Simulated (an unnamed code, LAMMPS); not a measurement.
# Settings and their price: amorphous polyisobutylene (as short chains C22H46) at 580 K (136 atoms)

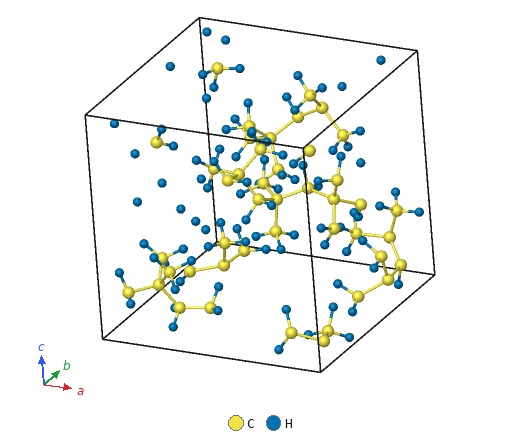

The cell (carbon yellow, hydrogen blue). Bonds to atoms that aren't drawn are left out. Some periodic images of atoms are drawn too.

Density of this cell: 0.728 g/cm³. The cell holds 136 atoms: 44 C and 92 H. Its edges and angles: a = 11.232 Å, b = 11.232 Å, c = 11.232 Å, α = 90.0°, β = 90.0°, γ = 90.0°. 2 polyisobutylene chains of 5 units with methyl end groups placed at random, at 0.728 g/cm³; overlaps pushed apart, then 20 ps at 800 K with MMFF94 bonds, angles, torsions, charges and radii (Halgren, J. Comput. Chem. 17, 490 (1996)) in harmonic and 12-6 forms. Snapshot after 30 ps at 580 K and fixed volume.

Geometry: as built.

Reference run: Kohn-Sham DFT, PBE+D4, PAW (set soft_2), plane waves (unnamed code), cutoff 420 eV, Γ point, fixed occupations.

```
r.m.s. force component                           : 1.26 eV/Å
pressure                                         : 2.565 GPa
gap (highest filled to lowest empty level) : 5.002 eV
SCF cycles                                       : 9
time                                             : 15 s on 4 threads of Arm Neoverse V2, shared host
```

**Question.** The same geometry is run again with each of these changes. How far do the results move, and how long does each run take?
- k-mesh 2×2×2
- JTH PAW set (780 eV)
- cutoff 250 eV
- support functions high
- accuracy = "high" and hamiltonian.xc = "r2scan"

Each row is set against the plane-wave reference (Kohn-Sham DFT, PBE+D4, PAW (set soft_2), plane waves; r.m.s. force component 1.26 eV/Å). Energies are set beside the reference only for runs with its functional, potentials and electron count. The program adds a Pulay correction for the finite basis to its stress, so pressure follows the cutoff otherwise than in a code without one. Times are for 4 threads of Arm Neoverse V2, shared host. The reference's time includes ELF and grids, which some other runs skip.

| run | Δ force, r.m.s. (meV/Å) | share of r.m.s. force (%) | Δ energy (meV/atom) | Δ pressure (GPa) | Δ gap (eV) | cycles | time | host memory (GiB) |
| --- | --- | --- | --- | --- | --- | --- | --- | --- |
| reference | - | - | - | - | - | 9 | 15 s | 1.4 |
| k-mesh 2×2×2 | 3.20 | 0.254 | -0.274 | -0.0067 | -0.0071 | 9 | 99 s | 7.2 |
| JTH PAW set (780 eV) | 8.29 | 0.658 | - | -0.0294 | -6.0e-4 | 11 | 38 s | 5.5 |
| cutoff 250 eV | 141 | 11.2 | 205 | 1.69 | -0.031 | 9 | 8.5 s | 0.79 |
| support functions high | 5.76 | 0.457 | -3.42 | -0.0385 | 0 | 16 | 3.1 min | 4.6 |
| accuracy = "high" and hamiltonian.xc = "r2scan" | 130 | 10.3 | - | -1.24 | 0.581 | 10 | 74 s | 7.6 |

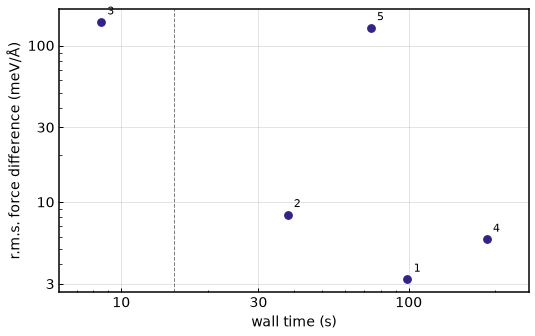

Force difference from the reference against wall time; the dashed line marks the reference's time. Points: 1 k-mesh 2×2×2; 2 JTH PAW set (780 eV); 3 cutoff 250 eV; 4 support functions high; 5 accuracy = "high" and hamiltonian.xc = "r2scan".

The change to JTH PAW set (780 eV) moves the forces by 8.3 meV/Å r.m.s. (0.66 %). Left aside, for changing more than the model or being in doubt: accuracy = "high" and hamiltonian.xc = "r2scan" (130 meV/Å). Among numerical settings the force difference runs from 3.2 meV/Å (k-mesh 2×2×2) to 141 meV/Å (cutoff 250 eV). At 136 atoms the run with support functions high takes roughly 12 times the time of plane waves (whose run also made extra analyses, so the like-for-like ratio is larger), in 16 SCF cycles against 9. Differences between support functions and plane waves include what basis error the plane-wave run still has. 

[Logs are printed without paths, hosts, clocks, repeated set-up lines and the standing remarks that a program may print on its own settings, such as how far it seeks lower states.]

[Hosts, paths, dates, database ids (printed as entryN), source tags and the programs' standing remarks are cut or masked in the printed files.]

[The MMFF94 radii named for the starting cell were scaled by 0.96; in molecules described by MMFF94, hydrogen bound to N, O or S took a small fixed 12-6 site in their place.]
